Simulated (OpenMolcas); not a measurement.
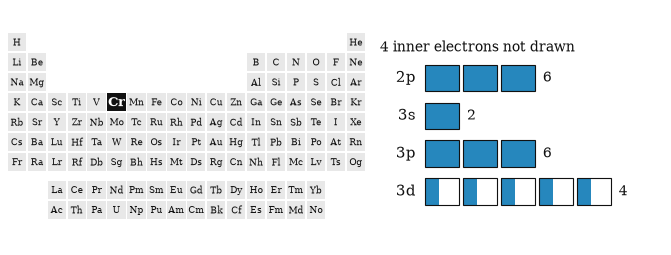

*Left, the place of chromium in the periodic table; right, the outer shells of the leading configuration of the lowest level: a box for each of the 2l + 1 orbitals, shaded by the share of the shell that is filled, with the electron count at the right.*

**Multiconfigurational calculation for Cr²⁺ (part 1 of 2)**

System: Cr²⁺, among 4 point charges of −2 e at 2.25 Å, tetrahedron (Td), whose field is part of the energies.
Method: state-averaged CASSCF, active space 4 electrons in the shell 3d, basis ANO-RCC-VTZP, DKH2 scalar Hamiltonian, spin-orbit coupling by RASSI with atomic mean-field integrals (OpenMolcas).

## Results in brief

- outcome: converged
- energy of the lowest spin-free term: −1052.64318 hartree
- energy of the lowest spin-orbit level: −1052.64410 hartree
- largest spread among components of a term: 0.0 cm⁻¹
- hardware: 1 thread of Intel Xeon @ 2.90GHz (Ice Lake), 12 GiB of memory available, shared host
- wall time: 56 s
- peak memory: 0.38 GiB

## Remarks

Without dynamic correlation the splittings between terms come out too large, often by 20 to 50 %. Limits: point charges lack covalency, field too small at true ligand charges.

## Input
```
&GATEWAY
Coord
1

Cr 0.0 0.0 0.0
Basis=ANO-RCC-VTZP
Group=NoSym
NoMove
AngMom=0.0 0.0 0.0
AMFI
XField
4 Angstrom 0
1.299038 1.299038 1.299038 -2.000000
1.299038 -1.299038 -1.299038 -2.000000
-1.299038 1.299038 -1.299038 -2.000000
-1.299038 -1.299038 1.299038 -2.000000
&SEWARD
&RASSCF
FileOrb=start.orb
Symmetry=1
Spin=5
nActEl=4 0 0
Inactive=9
Ras2=5
CIRoot=5 5 1
SDav=5
CIMx=300
Iter=120 100
PrWF=0.3
OrbListing=Nothing
MaxOrb=0
>>> COPY $Project.JobIph JOB001
&RASSCF
FileOrb=start.orb
Symmetry=1
Spin=3
nActEl=4 0 0
Inactive=9
Ras2=5
CIRoot=45 45 1
SDav=45
CIMx=300
Iter=120 100
PrWF=0.3
OrbListing=Nothing
MaxOrb=0
>>> COPY $Project.JobIph JOB002
&RASSCF
FileOrb=start.orb
Symmetry=1
Spin=1
nActEl=4 0 0
Inactive=9
Ras2=5
CIRoot=50 50 1
SDav=50
CIMx=300
Iter=120 100
PrWF=0.3
OrbListing=Nothing
MaxOrb=0
>>> COPY $Project.JobIph JOB003
&RASSI
NrOfJobIphs=3 5 45 50
1 2 3 4 5
1 2 3 4 5 6 7 8 9 10 11 12 13 14 15 16 17 18 19 20 21 22 23 24 25 26 27
28 29 30 31 32 33 34 35 36 37 38 39 40 41 42 43 44 45
1 2 3 4 5 6 7 8 9 10 11 12 13 14 15 16 17 18 19 20 21 22 23 24 25 26 27
28 29 30 31 32 33 34 35 36 37 38 39 40 41 42 43 44 45 46 47 48 49 50
IphNames
JOB001
JOB002
JOB003
EJob
SpinOrbit
DIPRint=1.0
SOCoupling=1000.0
Subsets=2
Property=9
'ANGMOM' 1 'ANGMOM' 2 'ANGMOM' 3 'MLTPL  1' 1 'MLTPL  1' 2 'MLTPL  1' 3
'AMFI' 1 'AMFI' 2 'AMFI' 3
SOProperty=3
'ANGMOM' 1 'ANGMOM' 2 'ANGMOM' 3
```

The file start.orb holds starting orbitals from an earlier step. A driver script formed the levels outside the program, from RASSI's spin-orbit matrix and the active-space energies, averaged over the components of each term or state.

Launched with:
```bash
OMP_NUM_THREADS=1 MOLCAS_MEM=1689 MOLCAS_PROJECT=a pymolcas a.inp > a.log  # once for each step of the input, in one work folder
```

## The program's output (extracts)
```
--- SEWARD ---
Basis set label: CR.ANO-RCC...6S5P3D2F1G.

      Electronic valence basis set:
      ------------------
      Associated Effective Charge  24.000000 au
      Associated Actual Charge     24.000000 au
      Nuclear Model: Point charge

      Shell  nPrim  nBasis  Cartesian Spherical Contaminant
         s      21       6        X
         p      15       5        X
         d      10       3                 X
         f       6       2                 X
         g       4       1                 X
                  Relativistic Douglas-Kroll-Hess integrals:
                    - DKH order of Hamiltonian: 2
                    - DKH order of Properties : 0
                  Atomic mean-field integrals
--- RASSCF ---
Wave function specifications:
      -----------------------------

      Number of closed shell electrons          18
      Number of electrons in active shells       4
      Max number of holes in RAS1 space          0
      Max nr of electrons in RAS3 space          0
      Number of inactive orbitals                9
      Number of active orbitals                  5
      Number of secondary orbitals              45
      Spin quantum number                      2.0
      State symmetry                             1
Orbital specifications:
      -----------------------

      Symmetry species                           1
                                                 a
      Frozen orbitals                            0
      Inactive orbitals                          9
      Active orbitals                            5
      RAS1 orbitals                              0
      RAS2 orbitals                              5
      RAS3 orbitals                              0
      Secondary orbitals                        45
      Deleted orbitals                           0
      Number of basis functions                 59
      Number of CSFs                             5
      Number of root(s) required                 5
      Iter CI   SX   CI       RASSCF       Energy    max ROT     max BLB   max BLB  Level Ln srch  Step   QN
          iter iter root      energy       change     param      element    value   shift minimum  type update
 Nr of preliminary CI iterations:   1
      Total energies have been shifted. Add                -1000.00 au
        1   1   14    0   -52.55310621    0.00E+00  -1.28E-01*   9  23 1 -1.67E-01*  0.28   0.00    SX    NO
        2   1   14    0   -52.62888266   -7.58E-02*  2.58E-02    9  23 1  1.38E-01*  0.46   0.00    SX    NO
        3   1   13    0   -52.63916336   -1.03E-02* -1.58E-02    9  23 1 -4.10E-02*  0.39   0.00    SX    NO
        4   1   13    0   -52.64068630   -1.52E-03* -5.68E-03    9  23 1  2.15E-02*  0.42   0.00    SX    NO
        5   1   12    0   -52.64097402   -2.88E-04*  1.95E-03    9  23 1 -8.37E-03*  0.41   0.72    QN   YES
        6   1   10    0   -52.64103538   -6.14E-05*  7.37E-04   10  20 1  4.29E-04*  0.41   1.06    QN   YES
        7   1    9    0   -52.64103743   -2.05E-06*  3.83E-04   10  20 1  1.65E-04*  0.41   1.52    LS   YES
        8   1    9    0   -52.64103771   -2.72E-07* -9.06E-05    7  21 1  2.23E-04*  0.41   1.00    QN   YES
        9   1    7    0   -52.64103778   -7.89E-08* -2.22E-05   10  27 1 -2.55E-05   0.41   1.14    QN   YES
       10   1    6    0   -52.64103779   -2.21E-09  -4.40E-06    8  22 1 -8.51E-06   0.41   1.15    QN   YES
      Convergence after 10 iterations
       11   1    6    0   -52.64103779   -1.15E-10  -4.40E-06    9  23 1 -1.94E-06   0.41   1.15    QN   YES
      Natural orbitals and occupation numbers for root  1
      sym 1:   1.000000   1.000000   1.000000   0.000000   1.000000
      Natural orbitals and occupation numbers for root  2
      sym 1:   1.000000   0.000000   1.000000   1.000000   1.000000
      Natural orbitals and occupation numbers for root  3
      sym 1:   0.000000   1.000000   1.000000   1.000000   1.000000
::    RASSCF root number  1 Total energy:  -1052.64317764
::    RASSCF root number  2 Total energy:  -1052.64317764
::    RASSCF root number  3 Total energy:  -1052.64317764
::    RASSCF root number  4 Total energy:  -1052.63782800
::    RASSCF root number  5 Total energy:  -1052.63782800
--- RASSCF ---
Wave function specifications:
      -----------------------------

      Number of closed shell electrons          18
      Number of electrons in active shells       4
      Max number of holes in RAS1 space          0
      Max nr of electrons in RAS3 space          0
      Number of inactive orbitals                9
      Number of active orbitals                  5
      Number of secondary orbitals              45
      Spin quantum number                      1.0
      State symmetry                             1
Orbital specifications:
      -----------------------

      Symmetry species                           1
                                                 a
      Frozen orbitals                            0
      Inactive orbitals                          9
      Active orbitals                            5
      RAS1 orbitals                              0
      RAS2 orbitals                              5
      RAS3 orbitals                              0
      Secondary orbitals                        45
      Deleted orbitals                           0
      Number of basis functions                 59
      Number of CSFs                            45
      Number of root(s) required                45
      Iter CI   SX   CI       RASSCF       Energy    max ROT     max BLB   max BLB  Level Ln srch  Step   QN
          iter iter root      energy       change     param      element    value   shift minimum  type update
 Nr of preliminary CI iterations:   1
      Total energies have been shifted. Add                -1000.00 au
        1   1   12    0   -52.50258171    0.00E+00  -1.81E-02   14  31 1 -1.68E-02*  0.41   0.00    SX    NO
        2   1   12    0   -52.50408256   -1.50E-03*  2.05E-03    7  23 1 -1.71E-02*  0.39   0.00    SX    NO
        3   1   11    0   -52.50424700   -1.64E-04* -2.04E-03   14  31 1 -2.34E-03*  0.39   0.00    SX    NO
        4   1   11    0   -52.50427213   -2.51E-05* -5.47E-04    7  23 1 -2.82E-03*  0.39   0.00    SX    NO
        5   1   10    0   -52.50427660   -4.47E-06* -3.00E-04    7  23 1  7.22E-04*  0.39   0.77    QN   YES
        6   1    9    0   -52.50427761   -1.01E-06*  1.84E-04   11  18 1  6.45E-05   0.39   1.19    QN   YES
        7   1    6    0   -52.50427768   -7.38E-08*  4.86E-05    7  23 1 -2.32E-05   0.39   1.18    QN   YES
        8   1    7    0   -52.50427769   -4.41E-09  -7.21E-06   14  31 1  7.20E-06   0.39   1.17    QN   YES
      Convergence after  8 iterations
        9   1    7    0   -52.50427769   -2.66E-10  -7.21E-06    6  16 1  2.08E-06   0.39   1.17    QN   YES
      Natural orbitals and occupation numbers for root  1
      sym 1:   0.402960   0.715581   1.497918   0.383977   0.999564
      Natural orbitals and occupation numbers for root  2
      sym 1:   0.424272   0.381366   1.037027   0.694763   1.462572
      Natural orbitals and occupation numbers for root  3
      sym 1:   1.444418   0.381541   0.434975   0.682754   1.056312
::    RASSCF root number  1 Total energy:  -1052.55545490
::    RASSCF root number  2 Total energy:  -1052.55545490
::    RASSCF root number  3 Total energy:  -1052.55545490
::    RASSCF root number  4 Total energy:  -1052.55365779
::    RASSCF root number  5 Total energy:  -1052.55365779
::    RASSCF root number  6 Total energy:  -1052.55365779
::    RASSCF root number  7 Total energy:  -1052.55024755
::    RASSCF root number  8 Total energy:  -1052.55024755
::    RASSCF root number  9 Total energy:  -1052.55024755
::    RASSCF root number 10 Total energy:  -1052.54939768
::    RASSCF root number 11 Total energy:  -1052.54939768
::    RASSCF root number 12 Total energy:  -1052.54219381
::    RASSCF root number 13 Total energy:  -1052.54219381
::    RASSCF root number 14 Total energy:  -1052.54219381
::    RASSCF root number 15 Total energy:  -1052.53829290
::    RASSCF root number 16 Total energy:  -1052.53829290
::    RASSCF root number 17 Total energy:  -1052.53829290
::    RASSCF root number 18 Total energy:  -1052.53697683
::    RASSCF root number 19 Total energy:  -1052.53697683
::    RASSCF root number 20 Total energy:  -1052.53697683
::    RASSCF root number 21 Total energy:  -1052.53542187
::    RASSCF root number 22 Total energy:  -1052.53084587
::    RASSCF root number 23 Total energy:  -1052.53084587
::    RASSCF root number 24 Total energy:  -1052.53084587
::    RASSCF root number 25 Total energy:  -1052.52808945
::    RASSCF root number 26 Total energy:  -1052.52808945
::    RASSCF root number 27 Total energy:  -1052.52539754
::    RASSCF root number 28 Total energy:  -1052.52539754
::    RASSCF root number 29 Total energy:  -1052.52539754
::    RASSCF root number 30 Total energy:  -1052.52416298
--- RASSCF ---
Wave function specifications:
      -----------------------------

      Number of closed shell electrons          18
      Number of electrons in active shells       4
      Max number of holes in RAS1 space          0
      Max nr of electrons in RAS3 space          0
      Number of inactive orbitals                9
      Number of active orbitals                  5
      Number of secondary orbitals              45
      Spin quantum number                      0.0
      State symmetry                             1
Orbital specifications:
      -----------------------

      Symmetry species                           1
                                                 a
      Frozen orbitals                            0
      Inactive orbitals                          9
      Active orbitals                            5
      RAS1 orbitals                              0
      RAS2 orbitals                              5
      RAS3 orbitals                              0
      Secondary orbitals                        45
      Deleted orbitals                           0
      Number of basis functions                 59
      Number of CSFs                            50
      Number of root(s) required                50
      Iter CI   SX   CI       RASSCF       Energy    max ROT     max BLB   max BLB  Level Ln srch  Step   QN
          iter iter root      energy       change     param      element    value   shift minimum  type update
 Nr of preliminary CI iterations:   1
      Total energies have been shifted. Add                -1000.00 au
        1   1   11    0   -52.43676899    0.00E+00  -8.27E-03   14  31 1 -7.54E-03*  0.39   0.00    SX    NO
        2   1   11    0   -52.43716697   -3.98E-04* -1.12E-03    6  16 1 -7.86E-03*  0.38   0.00    SX    NO
        3   1   11    0   -52.43721383   -4.69E-05*  1.05E-03    6  17 1 -1.36E-03*  0.38   0.00    SX    NO
        4   1   10    0   -52.43722181   -7.97E-06*  3.29E-04    6  16 1 -1.40E-03*  0.38   0.00    SX    NO
        5   1   10    0   -52.43722338   -1.57E-06* -1.91E-04    6  17 1 -3.74E-04*  0.38   0.76    QN   YES
        6   1    8    0   -52.43722377   -3.92E-07* -1.26E-04   13  20 1 -3.91E-05   0.38   1.21    QN   YES
        7   1    7    0   -52.43722381   -3.36E-08* -3.30E-05    6  16 1 -1.26E-05   0.38   1.18    QN   YES
        8   1    7    0   -52.43722381   -1.93E-09  -3.94E-06   14  31 1  3.94E-06   0.38   1.14    QN   YES
      Convergence after  8 iterations
        9   1    7    0   -52.43722381   -9.12E-11  -3.94E-06    6  16 1  1.10E-06   0.38   1.14    QN   YES
      Natural orbitals and occupation numbers for root  1
      sym 1:   1.736221   0.175853   0.175853   0.175853   1.736221
      Natural orbitals and occupation numbers for root  2
      sym 1:   0.125247   1.685955   0.923745   0.201476   1.063578
      Natural orbitals and occupation numbers for root  3
      sym 1:   1.095189   0.126133   0.891083   0.233068   1.654527
::    RASSCF root number  1 Total energy:  -1052.51555222
::    RASSCF root number  2 Total energy:  -1052.51253497
::    RASSCF root number  3 Total energy:  -1052.51253497
::    RASSCF root number  4 Total energy:  -1052.51253497
::    RASSCF root number  5 Total energy:  -1052.50961586
::    RASSCF root number  6 Total energy:  -1052.50961586
::    RASSCF root number  7 Total energy:  -1052.50961586
::    RASSCF root number  8 Total energy:  -1052.50535593
::    RASSCF root number  9 Total energy:  -1052.50535593
::    RASSCF root number 10 Total energy:  -1052.50454452
::    RASSCF root number 11 Total energy:  -1052.50421173
::    RASSCF root number 12 Total energy:  -1052.50421173
::    RASSCF root number 13 Total energy:  -1052.50421173
::    RASSCF root number 14 Total energy:  -1052.50239191
::    RASSCF root number 15 Total energy:  -1052.50057312
::    RASSCF root number 16 Total energy:  -1052.50057312
::    RASSCF root number 17 Total energy:  -1052.50057312
::    RASSCF root number 18 Total energy:  -1052.49881611
::    RASSCF root number 19 Total energy:  -1052.49881611
::    RASSCF root number 20 Total energy:  -1052.49462235
::    RASSCF root number 21 Total energy:  -1052.49462235
::    RASSCF root number 22 Total energy:  -1052.49462235
::    RASSCF root number 23 Total energy:  -1052.47583802
::    RASSCF root number 24 Total energy:  -1052.46800877
::    RASSCF root number 25 Total energy:  -1052.46800877
::    RASSCF root number 26 Total energy:  -1052.46800877
::    RASSCF root number 27 Total energy:  -1052.46208839
::    RASSCF root number 28 Total energy:  -1052.46208839
::    RASSCF root number 29 Total energy:  -1052.43961248
::    RASSCF root number 30 Total energy:  -1052.43811466
```

(Continued in part 2.)
